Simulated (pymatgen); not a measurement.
# What a change of the lattice constants does to the lines of CaV₂O₄

CaV₂O₄, cubic, space group Fd3̄m (No. 227); a = 8.919 Å (computed by DFT). Kinematic patterns for Cu Kα₁ radiation (1.5406 Å), computed for this cell and for copies with all axes scaled by −2.0 % and +0.5 %.

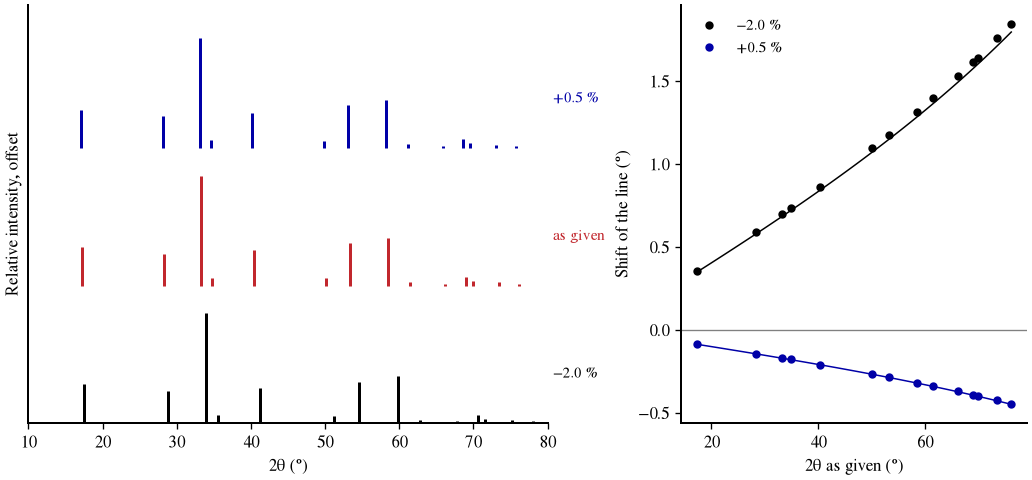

When every axis shrinks by 2.0 %, (111) at 17.21° moves by 0.35° and (551) at 76.16° by 1.84°. Differentiating Bragg's law gives Δ(2θ) = −2 tan θ · Δd/d (the curves on the right), so the same strain shifts lines at high angles most. That's why lattice constants are best taken from them. Whether CaV₂O₄ takes this structure at room conditions isn't tested here.

Measured cost of the runs behind these results (pymatgen, X-ray powder pattern, CaV2O4): 3 runs, 2.8 s each, on 1 thread of AMD EPYC 7R43 (Zen 3), shared host.
